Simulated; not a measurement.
# The hydrogen on a lattice site H_O in SiBi2O5 (Cmc2_1) at charge −1

One charge state (−1) of a hydrogen on a lattice site in SiBi2O5 (Cmc2_1), run in a cell of 64 host atoms with 1 O taken out and 1 H put in.

Method: plane-wave PAW DFT, PBEsol; relaxation and single points of a defect supercell at fixed charge in a uniform background.

### Step 1. The starting structure

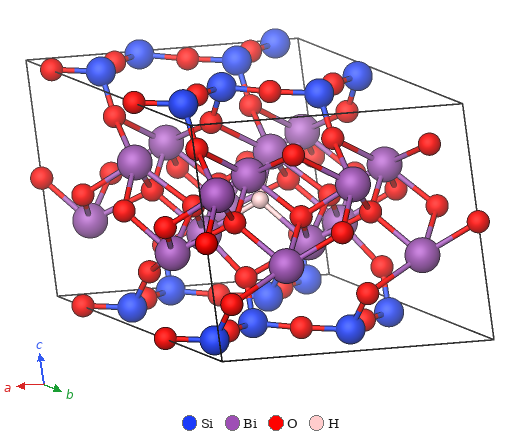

The cell as given, from a free direction (silicon blue, bismuth purple, oxygen red, hydrogen pink). Some periodic images of atoms are drawn too.

The cell holds 64 atoms: 8 Si, 16 Bi, 39 O and 1 H. Its edges and angles: a = 10.655 Å, b = 10.961 Å, c = 8.065 Å, α = 109.9°, β = 90.0°, γ = 90.0°. It derives from SiBi2O5 (space group Cmc2_1). Nearest the centre at fractional (0.492, 0.621, 0.501): H23 at 0.00 Å, Bi22 at 2.18 Å, Bi36 at 2.26 Å, Bi19 at 2.31 Å, Bi53 at 2.49 Å, O57 at 2.67 Å, O25 at 2.67 Å, O26 at 2.74 Å. The cell carries charge −1.

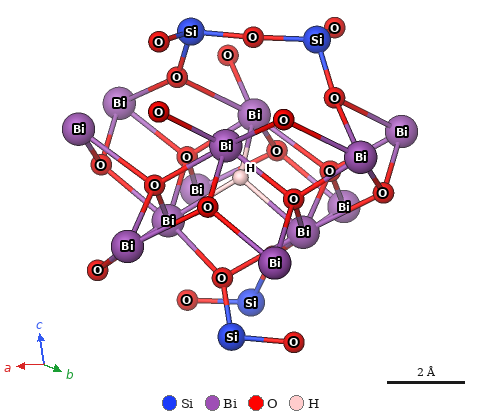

The atoms within 5 Å of the centre.

Known beforehand: the electronic dielectric constant, (4.57, 5.22, 5.26), and the static one, (17.71, 36.94, 38.67), computed on the host (DFPT, PBEsol).

The cell's shortest repeat is 8.1 Å.

### Step 2. Relaxation, PBEsol

Each atom starts 0.08 Å or so off its site in a random direction. Forces are taken at one point at (¼, ¼, ¼). The cell holds 1 electron more than the neutral one, with a uniform background that keeps it neutral on the whole.

qm1.relax/input.yaml reads:

```yaml
crystal:
  lattice:
    - [0.0, 0.0, -10.65471664]
    - [0.0, 10.96114708, 0.0]
    - [7.58560183, -2.74028677, 0.0]
  atoms:
    - { symbol: Si, position: [0.09979306, 0.16058631, 0.0] }
    - { symbol: Si, position: [0.34979306, 0.33941369, 0.0] }
    - { symbol: Bi, position: [0.37758924, 0.02779022, 0.66926942] }
    - { symbol: Bi, position: [0.12758924, 0.47220978, 0.33073058] }
    - { symbol: Bi, position: [0.12758924, 0.30684449, 0.66926942] }
    - { symbol: Bi, position: [0.37758924, 0.19315551, 0.33073058] }
    - { symbol: O, position: [0.49242839, 0.1206775, 0.50094877] }
    - { symbol: O, position: [0.24242839, 0.3793225, 0.49905123] }
    - { symbol: O, position: [0.24242839, 0.12979689, 0.50094877] }
    - { symbol: O, position: [0.49242839, 0.37020311, 0.49905123] }
    - { symbol: O, position: [0.08770652, 0.04099567, 0.81619981] }
    - { symbol: O, position: [0.33770652, 0.45900433, 0.18380019] }
    - { symbol: O, position: [0.48575963, 0.26527088, 0.0] }
    - { symbol: O, position: [0.23575963, 0.23472912, 0.0] }
    - { symbol: O, position: [0.08770652, 0.13289577, 0.18380019] }
    - { symbol: O, position: [0.33770652, 0.36710423, 0.81619981] }
    - { symbol: Si, position: [0.09979306, 0.66058631, 0.0] }
    - { symbol: Si, position: [0.34979306, 0.83941369, 0.0] }
    - { symbol: Bi, position: [0.37758924, 0.52779022, 0.66926942] }
    - { symbol: Bi, position: [0.12758924, 0.97220978, 0.33073058] }
    - { symbol: Bi, position: [0.12758924, 0.80684449, 0.66926942] }
    - { symbol: Bi, position: [0.37758924, 0.69315551, 0.33073058] }
    - { symbol: H, position: [0.49242839, 0.6206775, 0.50094877] }
    - { symbol: O, position: [0.24242839, 0.8793225, 0.49905123] }
    - { symbol: O, position: [0.24242839, 0.62979689, 0.50094877] }
    - { symbol: O, position: [0.49242839, 0.87020311, 0.49905123] }
    - { symbol: O, position: [0.08770652, 0.54099567, 0.81619981] }
    - { symbol: O, position: [0.33770652, 0.95900433, 0.18380019] }
    - { symbol: O, position: [0.48575963, 0.76527088, 0.0] }
    - { symbol: O, position: [0.23575963, 0.73472912, 0.0] }
    - { symbol: O, position: [0.08770652, 0.63289577, 0.18380019] }
    - { symbol: O, position: [0.33770652, 0.86710423, 0.81619981] }
    - { symbol: Si, position: [0.59979306, 0.16058631, 0.0] }
    - { symbol: Si, position: [0.84979306, 0.33941369, 0.0] }
    - { symbol: Bi, position: [0.87758924, 0.02779022, 0.66926942] }
    - { symbol: Bi, position: [0.62758924, 0.47220978, 0.33073058] }
    - { symbol: Bi, position: [0.62758924, 0.30684449, 0.66926942] }
    - { symbol: Bi, position: [0.87758924, 0.19315551, 0.33073058] }
    - { symbol: O, position: [0.99242839, 0.1206775, 0.50094877] }
    - { symbol: O, position: [0.74242839, 0.3793225, 0.49905123] }
    - { symbol: O, position: [0.74242839, 0.12979689, 0.50094877] }
    - { symbol: O, position: [0.99242839, 0.37020311, 0.49905123] }
    - { symbol: O, position: [0.58770652, 0.04099567, 0.81619981] }
    - { symbol: O, position: [0.83770652, 0.45900433, 0.18380019] }
    - { symbol: O, position: [0.98575963, 0.26527088, 0.0] }
    - { symbol: O, position: [0.73575963, 0.23472912, 0.0] }
    - { symbol: O, position: [0.58770652, 0.13289577, 0.18380019] }
    - { symbol: O, position: [0.83770652, 0.36710423, 0.81619981] }
    - { symbol: Si, position: [0.59979306, 0.66058631, 0.0] }
    - { symbol: Si, position: [0.84979306, 0.83941369, 0.0] }
    - { symbol: Bi, position: [0.87758924, 0.52779022, 0.66926942] }
    - { symbol: Bi, position: [0.62758924, 0.97220978, 0.33073058] }
    - { symbol: Bi, position: [0.62758924, 0.80684449, 0.66926942] }
    - { symbol: Bi, position: [0.87758924, 0.69315551, 0.33073058] }
    - { symbol: O, position: [0.99242839, 0.6206775, 0.50094877] }
    - { symbol: O, position: [0.74242839, 0.8793225, 0.49905123] }
    - { symbol: O, position: [0.74242839, 0.62979689, 0.50094877] }
    - { symbol: O, position: [0.99242839, 0.87020311, 0.49905123] }
    - { symbol: O, position: [0.58770652, 0.54099567, 0.81619981] }
    - { symbol: O, position: [0.83770652, 0.95900433, 0.18380019] }
    - { symbol: O, position: [0.98575963, 0.76527088, 0.0] }
    - { symbol: O, position: [0.73575963, 0.73472912, 0.0] }
    - { symbol: O, position: [0.58770652, 0.63289577, 0.18380019] }
    - { symbol: O, position: [0.83770652, 0.86710423, 0.81619981] }
  host:
    repeats: [2, 2, 1]
    atoms:
      - { symbol: Si, position: [0.19958612, 0.32117263, 0.0] }
      - { symbol: Si, position: [0.69958612, 0.67882737, 0.0] }
      # ... 14 more atoms of the perfect host
total_charge: -1
basis:
  ecutwfc: 420
  xc_grid: 2
hamiltonian:
  xc: pbesol
kpoints:
  mp_grid: { grid: [1, 1, 1], shift: [0.25, 0.25, 0.25] }
scf:
  occupations: { method: fixed }
  max_iter: 100
output:
  forces: true
  charged_corrections:
    epsilon: [4.57, 5.22, 5.26]
    static_epsilon: [17.71, 36.94, 38.67]
    defect_position: [0.492498, 0.619727, 0.500303]
relax:
  f_tol: 0.02
  max_steps: 80
  random_displacement: { amplitude: 0.08, seed: 5927 }
checkpoint:
  write: "../qm1.relax.run"
  compress: false
  write_wavefunctions: true
  write_every: 100000
```

On the command line:

```sh
$ dft run input.yaml --threads 4 --pin off --max-ram 6594MiB --backend cpu --events-out ev --progress --plain --runs-dir out
```

Numbers of over 12 decimals in the logs are rounded to 6 here.

What it wrote:

```text
[... repeated set-up lines and file paths are left out, and long positions are rounded to six places ...]
Engine: dft, x86_64-unknown-linux-gnu
Pseudopotentials: kind: paw
Pseudopotential: Si, paw, valence charge 4, recommended cutoff 420 eV (normal), Si.paw
Pseudopotential: Bi, paw, valence charge 15, recommended cutoff 420 eV (normal), Bi.paw
Pseudopotential: O, paw, valence charge 6, recommended cutoff 420 eV (normal), O.paw
Pseudopotential: H, paw, valence charge 1, recommended cutoff 420 eV (normal), H.paw
Functional definition: PBEsol
  exchange = pbesol_x
  correlation = pbesol_c
Crystal: 64 atoms, lattice volume = 885.907 Å³
Basis set: ecut = 420 eV, 17341 PW (Γ), exchange–correlation on 144×150×108 points (8 copies of the dense FFT grid, shifted against one another)
Bands: 318, of which v1, the nominal top of the filled ones, is band 254 counted from 1 (253 counted from 0)
Symmetry: 1 space group operations
k-points: 1
Non-local potential: Si, projectors of the file, l = 0: 2, l = 1: 2, l = 2: 2
Non-local potential: Bi, projectors of the file, l = 0: 2, l = 1: 2, l = 2: 2, l = 3: 2
Non-local potential: O, projectors of the file, l = 0: 2, l = 1: 2, l = 2: 1
Non-local potential: H, projectors of the file, l = 0: 2, l = 1: 1
PAW form: soft (Blöchl's): semilocal exchange-correlation on the pseudo side does not see the compensation charge
PAW frozen core: Si, regenerated for the run's functional, and the local potential with it (the file was generated under x = pbe(κ = 0.804, μ = 0.219515), c = pbe(β = 0.066725))
PAW frozen core: Bi, regenerated for the run's functional, and the local potential with it (the file was generated under x = pbe(κ = 0.804, μ = 0.219515), c = pbe(β = 0.066725))
PAW frozen core: O, regenerated for the run's functional, and the local potential with it (the file was generated under x = pbe(κ = 0.804, μ = 0.219515), c = pbe(β = 0.066725))
PAW one-centre angular grid: Si, 110 points (default); XC on 64 Gauss nodes
PAW one-centre angular grid: Bi, 590 points (default); XC on 64 Gauss nodes
PAW one-centre angular grid: O, 110 points (default); XC on 64 Gauss nodes
PAW one-centre angular grid: H, 110 points (default); XC on 64 Gauss nodes
Initial density: superposition of atomic densities (neutral atoms scaled as one to the charged cell's electrons: chi_scale 0, normalization atom), corrected by the library's trained network
Initial wavefunctions: pseudopotential atomic-orbital guess
Functional: x = pbesol(κ = 0.804, μ = 0.123457), c = pbesol(β = 0.046)
SCF iter   1: F=—  HF=-222735.879203 eV  |F-HF|=—  |Δ(HF+E_count)|=         —  Δρ=2.07e-2  dr2=4.14e0  ethr=1.77e-3  ⟨swp⟩=5.0  Hψ=971  notcnv=0  defer=62
preconditioner: auto → Resta (q_TF=auto, 2.487 Å⁻¹)  ε∞=3.6  [insulator: Δε(μ)=0.114 eV  Ē_g=17.520 eV  n_scr=232 (ndim 8)  ℏωp=28.1 eV  f_vac=0.033  ε∞_Penn≈3.6]
SCF iter   2: F=—  HF=-222735.041001 eV  |F-HF|=—  |Δ(HF+E_count)|=   8.38e-1  Δρ=7.44e-3  dr2=8.93e-1  ethr=8.16e-4  ⟨swp⟩=2.0  Hψ=484  notcnv=0  defer=58
SCF iter   3: F=—  HF=-222734.949848 eV  |F-HF|=—  |Δ(HF+E_count)|=   9.12e-2  Δρ=3.25e-3  dr2=2.70e-1  ethr=1.76e-4  ⟨swp⟩=3.0  Hψ=355  notcnv=0  defer=62
SCF iter   4: F=—  HF=-222734.927836 eV  |F-HF|=—  |Δ(HF+E_count)|=   2.20e-2  Δρ=1.70e-3  dr2=3.63e-2  ethr=5.32e-5  ⟨swp⟩=3.0  Hψ=267  notcnv=0  defer=62
SCF iter   5: F=—  HF=-222734.925736 eV  |F-HF|=—  |Δ(HF+E_count)|=   2.10e-3  Δρ=1.05e-3  dr2=1.59e-2  ethr=7.14e-6  ⟨swp⟩=3.0  Hψ=366  notcnv=0  defer=62
SCF iter   6: F=—  HF=-222734.924426 eV  |F-HF|=—  |Δ(HF+E_count)|=   1.31e-3  Δρ=3.32e-4  dr2=1.42e-3  ethr=3.12e-6  ⟨swp⟩=2.0  Hψ=333  notcnv=0  defer=62
SCF iter   7: F=—  HF=-222734.925712 eV  |F-HF|=—  |Δ(HF+E_count)|=   1.29e-3  Δρ=2.00e-4  dr2=4.58e-4  ethr=2.79e-7  ⟨swp⟩=2.0  Hψ=459  notcnv=0  defer=62
SCF iter   8: F=—  HF=-222734.925765 eV  |F-HF|=—  |Δ(HF+E_count)|=   5.29e-5  Δρ=6.92e-5  dr2=6.38e-5  ethr=9.01e-8  ⟨swp⟩=2.0  Hψ=401  notcnv=0  defer=62
SCF iter   9: F=—  HF=-222734.925805 eV  |F-HF|=—  |Δ(HF+E_count)|=   4.07e-5  Δρ=5.62e-5  dr2=3.79e-5  ethr=1.26e-8  ⟨swp⟩=2.0  Hψ=404  notcnv=0  defer=62
SCF iter  10: F=-222734.925809 eV  HF=-222734.925808 eV  |F-HF|=1.46e-6  |Δ(HF+E_count)|=   2.14e-6  Δρ=1.81e-5  dr2=3.65e-6  ethr=1.97e-9  ⟨swp⟩=3.0  Hψ=980  notcnv=0
SCF 1 converged in 10 iterations: F = -222734.925809 eV  dr2 = 3.65e-6
  greatest PAW one-centre occupation: 0.992 electrons in one spin orbital (limit 2), on the Bi atom at site 53 (counted from 0), in its partial waves of l = 2
relax step   1: F+E_penalty+E_count = -222734.92580910 eV  Δ(F+E_penalty+E_count) = +0.000e0 eV  max|allowed force component| = 4.460e0 eV/Å  Δτ_max = 0.0000 Å  (10 SCF iters, dr2 threshold 1.00e-5 eV, accepted)
[... the SCF cycles and remarks between the steps are left out from here to the last step ...]
relax step   2: F+E_penalty+E_count = -222736.85275260 eV  Δ(F+E_penalty+E_count) = -1.927e0 eV  max|allowed force component| = 2.702e0 eV/Å  Δτ_max = 0.1932 Å  (8 SCF iters, dr2 threshold 1.00e-4 eV, accepted)
relax step   3: F+E_penalty+E_count = -222737.96200055 eV  Δ(F+E_penalty+E_count) = -1.109e0 eV  max|allowed force component| = 1.341e0 eV/Å  Δτ_max = 0.1672 Å  (6 SCF iters, dr2 threshold 1.00e-4 eV, accepted)
relax step   4: F+E_penalty+E_count = -222738.25324326 eV  Δ(F+E_penalty+E_count) = -2.912e-1 eV  max|allowed force component| = 5.259e-1 eV/Å  Δτ_max = 0.1384 Å  (6 SCF iters, dr2 threshold 1.00e-4 eV, accepted)
relax step   5: F+E_penalty+E_count = -222738.38708139 eV  Δ(F+E_penalty+E_count) = -1.338e-1 eV  max|allowed force component| = 1.535e-1 eV/Å  Δτ_max = 0.1627 Å  (6 SCF iters, dr2 threshold 4.25e-5 eV, accepted)
relax step   6: F+E_penalty+E_count = -222738.39667733 eV  Δ(F+E_penalty+E_count) = -9.596e-3 eV  max|allowed force component| = 1.656e-1 eV/Å  Δτ_max = 0.1232 Å  (8 SCF iters, dr2 threshold 2.01e-6 eV, accepted)
relax step   7: F+E_penalty+E_count = -222738.40896172 eV  Δ(F+E_penalty+E_count) = -1.228e-2 eV  max|allowed force component| = 1.039e-1 eV/Å  Δτ_max = 0.0728 Å  (8 SCF iters, dr2 threshold 2.34e-6 eV, accepted)
relax step   8: F+E_penalty+E_count = -222738.41691854 eV  Δ(F+E_penalty+E_count) = -7.957e-3 eV  max|allowed force component| = 3.220e-2 eV/Å  Δτ_max = 0.0298 Å  (6 SCF iters, dr2 threshold 4.25e-6 eV, accepted)
relax step   9: F+E_penalty+E_count = -222738.41737383 eV  Δ(F+E_penalty+E_count) = -4.553e-4 eV  max|allowed force component| = 3.365e-2 eV/Å  Δτ_max = 0.0198 Å  (7 SCF iters, accepted)
SCF iter   1: F=—  HF=-222738.417281 eV  |F-HF|=—  |Δ(HF+E_count)|=         —  Δρ=2.98e-4  dr2=6.02e-4  ethr=1.27e-6  ⟨swp⟩=5.0  Hψ=609  notcnv=0  defer=62
SCF iter   2: F=—  HF=-222738.417161 eV  |F-HF|=—  |Δ(HF+E_count)|=   1.19e-4  Δρ=1.56e-4  dr2=1.49e-4  ethr=1.19e-7  ⟨swp⟩=2.0  Hψ=340  notcnv=0  defer=60
SCF iter   3: F=—  HF=-222738.417192 eV  |F-HF|=—  |Δ(HF+E_count)|=   3.09e-5  Δρ=7.15e-5  dr2=8.66e-5  ethr=2.93e-8  ⟨swp⟩=2.0  Hψ=394  notcnv=0  defer=59
SCF iter   4: F=—  HF=-222738.418243 eV  |F-HF|=—  |Δ(HF+E_count)|=   1.05e-3  Δρ=1.82e-5  dr2=3.43e-6  ethr=1.70e-8  ⟨swp⟩=2.0  Hψ=346  notcnv=0  defer=59
SCF iter   5: F=—  HF=-222738.418243 eV  |F-HF|=—  |Δ(HF+E_count)|=   1.20e-7  Δρ=1.05e-5  dr2=9.21e-7  ethr=6.74e-10  ⟨swp⟩=2.0  Hψ=401  notcnv=0  defer=59
SCF iter   6: F=-222738.418242 eV  HF=-222738.418242 eV  |F-HF|=1.46e-8  |Δ(HF+E_count)|=   9.81e-8  Δρ=3.09e-6  dr2=6.70e-8  ethr=1.97e-11  ⟨swp⟩=3.0  Hψ=1154  notcnv=0
SCF 10 converged in 6 iterations: F = -222738.418242 eV  dr2 = 6.70e-8
relax step  10: F+E_penalty+E_count = -222738.41824245 eV  Δ(F+E_penalty+E_count) = -8.686e-4 eV  max|allowed force component| = 1.642e-2 eV/Å  Δτ_max = 0.0116 Å  (6 SCF iters, accepted)
NSCF: frozen V_eff on 1 k-points
the band table was solved once a step of the walk had ended and its energy, with any forces and stress, was formed, with the checks that follow a solve (1339 applications of the Hamiltonian). They found nothing against the state; [...]
SCF converged after 6 iterations
Free energy (F): -222738.418242 eV
Harris-Foulkes:  -222738.418242 eV  (|F-HF|=1.46e-8)
Internal energy: -222738.418242 eV  (E = F + TS)
E sigma→0 (E₀):  -222738.418242 eV
Fermi energy:    11.397420 eV
--- Per-component energies (eV) ---
  E_band       = -1512.663269
  E_kinetic    = 12074.366607
  E_local      = -39054.567599  (includes V_loc(G=0)·N_el)
  E_nonlocal   = 11146.099665
  E_hartree    = 13371.385961
  E_xc         = -5732.359692
  E_vxc        = -6388.842828  (∫ρ·V_xc dr)
  E_paw        = -178098.516041  (= ΣΔE_a)
  E_vpaw       = -6032.579462  (= ΣTr[D̂ρ^β])
  E_aug_tail   = 0.087516  (compensation charges beyond the density's cutoff)
  E_ewald      = -36447.979408
  E_core_change = 3.064749  (= ΣΔE_core)
  E_smearing   = -0.000000  (= −TS)
  E_closure    = 0.000000  (closes the sum)
  E_deformation_potential = -15.946184  (in the stress; not in F)
  Σ components = -222738.418242   (vs F -222738.418242, Δ=0.00e0)
--- Forces (eV/Å), atoms counted from 1 ---
  atom   1  Si     0.00975884    -0.00453687    -0.00035282
  atom   2  Si    -0.01372900     0.00229172     0.00662285
  [... 7 atoms left out ...]
  atom  10  O      0.00244878     0.00291676     0.00296791
  [... 8 atoms left out ...]
  atom  19  Bi     0.00238852     0.00023051     0.00134541
  [... 2 atoms left out ...]
  atom  22  Bi    -0.00595272     0.00260113    -0.00806474
  atom  23  H      0.00550164    -0.00130640     0.00763918
  [... 1 atom left out ...]
  atom  25  O      0.00071428    -0.00255507    -0.00205622
  atom  26  O     -0.00235521     0.00288983     0.00325399
  [... 9 atoms left out ...]
  atom  36  Bi    -0.00632480     0.00029920    -0.01642274
  [... 16 atoms left out ...]
  atom  53  Bi     0.00308857    -0.00313749     0.00119180
  [... 3 atoms left out ...]
  atom  57  O     -0.00059664    -0.00079420    -0.00145622
  [... 5 atoms left out ...]
  atom  63  O      0.00051232     0.00234847    -0.00033332
  [... 1 atom left out ...]
  max |Σ_I F_I| component: 1.22e-5 eV/Å
--- Charged-cell corrections in eV (Makov–Payne, q = -1.000 e, ε = [17.710, 36.940, 38.670]) ---
  F (periodic)     = -222738.418242  (uncorrected; the corrections below are reported, never added to it)
  E_corr1          = +0.072607  (monopole, q²α_M/2ε̄L, of the cell on which ε is isotropic)
  F Makov-Payne    = -222738.345636  (F + E_corr1; no measured alignment; for a localised charge, not one spread in a band: unchecked)
  no potential alignment in this run, which stands beside a crystal: run the host's input off dft write-host-input, and read the two finished runs by dft place-levels (neither reads a slab, a wire or a sheet, whose cell leaves a vacuum)
--- Band table (eV) ---
  k-point 0: bands = ["-13.4526", "-13.4378", "-13.4209", "-13.4167", [... 310 left out ...] "17.6271", "17.7110", "17.7327", "17.7807"]
--- Relaxed structure (10 steps of the walk, 10 accepted, 0 SCFs on fresh bases) ---
  F+E_penalty+E_count = -222738.41824245 eV   max|allowed force component| = 1.642e-2 eV/Å
  atoms:
    - { symbol: Si, position: [0.101655, 0.162084, -0.000823] }
    - { symbol: Si, position: [0.352612, 0.340292, -0.000204] }
    [... 7 atoms left out ...]
    - { symbol: O, position: [0.494077, 0.374119, 0.497394] }
    [... 8 atoms left out ...]
    - { symbol: Bi, position: [0.374218, 0.524702, 0.676379] }
    [... 2 atoms left out ...]
    - { symbol: Bi, position: [0.378793, 0.695336, 0.330448] }
    - { symbol: H, position: [0.487002, 0.631748, 0.494042] }
    [... 1 atom left out ...]
    - { symbol: O, position: [0.247242, 0.627520, 0.503549] }
    - { symbol: O, position: [0.493874, 0.872583, 0.499951] }
    [... 9 atoms left out ...]
    - { symbol: Bi, position: [0.632151, 0.466548, 0.323879] }
    [... 16 atoms left out ...]
    - { symbol: Bi, position: [0.628058, 0.812261, 0.676651] }
    [... 3 atoms left out ...]
    - { symbol: O, position: [0.734952, 0.628156, 0.503895] }
    [... 5 atoms left out ...]
    - { symbol: O, position: [0.591334, 0.633642, 0.183269] }
    [... 1 atom left out ...]
```

Run time: 55 s. Hardware: 4 threads of Intel Xeon 6975P-C (Granite Rapids), shared host; peak memory 1.9 GiB; 3.3 min of CPU time.

Relaxation path:

| step | energy less that of the first step (eV) | largest force component (eV/Å) |
| --- | --- | --- |
| 1 | 0.0000 | 4.4605 |
| 2 | -1.9269 | 2.7019 |
| 3 | -3.0362 | 1.3409 |
| 4 | -3.3274 | 0.5259 |
| 5 | -3.4613 | 0.1535 |
| 6 | -3.4709 | 0.1656 |
| 7 | -3.4832 | 0.1039 |
| 8 | -3.4911 | 0.0322 |
| 9 | -3.4916 | 0.0336 |
| 10 | -3.4924 | 0.0164 |

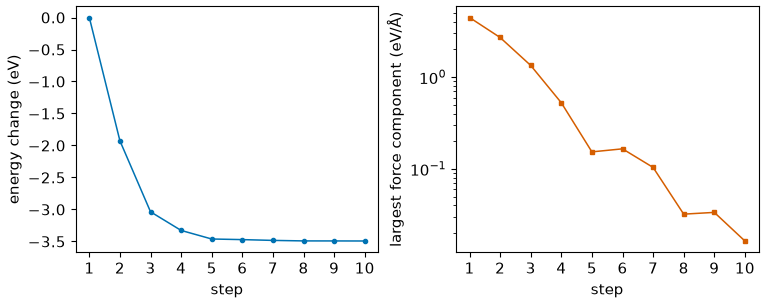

Energy and largest force along the relaxation.

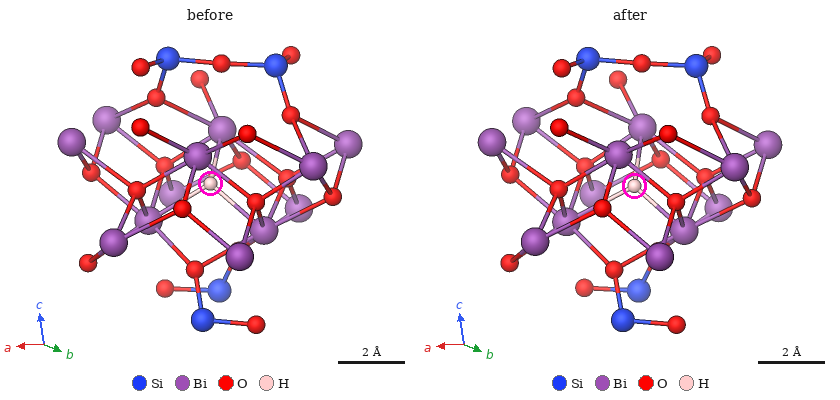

Before and after: the atoms that start within 5 Å of the centre. H23, which moves most, is ringed if it is among them.

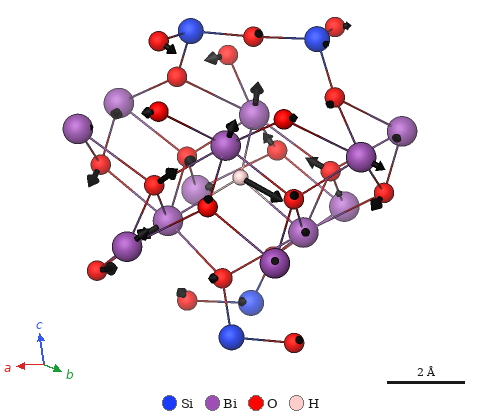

Displacements in the relaxation from the typed sites near the centre, exaggerated, the mean shift taken out; the longest in the cell stands for 0.16 Å.

The atoms that moved most (Å, from the sites as typed, ahead of the random displacement, the mean shift of all atoms taken out):

```csv
atom,dx,dy,dz,length
H23,-0.044,0.139,0.061,0.158
O57,0.030,-0.028,0.083,0.092
Bi19,0.062,-0.055,0.039,0.091
O44,-0.004,-0.032,0.077,0.083
Bi36,-0.044,-0.045,-0.046,0.078
Bi53,0.064,0.038,-0.002,0.074
O40,-0.061,-0.035,-0.009,0.071
Bi5,-0.026,-0.046,0.047,0.071
```

The largest force component ends at 0.0164 eV/Å, within the tolerance of 0.02 eV/Å. The energy fell by 3.49 eV, counted from the randomly displaced start.

Neighbours of H23 at the end:

```
atom  distance (Å)
Bi22         2.045
Bi36         2.422
Bi19         2.481
Bi53         2.522
 O25         2.557
 O26         2.625
 O57         2.644
 O63         2.748
```

[end of part 1 of 2]

[Logs are printed without paths, hosts, clocks, repeated set-up lines and the standing remarks that a program may print on its own settings, such as how far it seeks lower states.]

[Hosts, paths, dates, database ids (printed as entryN), source tags and the programs' standing remarks are cut or masked in the printed files.]

[A defect's name tells the site on which it was built; relaxed atoms can leave that site.]

[For some hosts the program warned that the k-mesh of the response run may be too coarse for force constants and the static dielectric constant; such warnings are not shown here.]
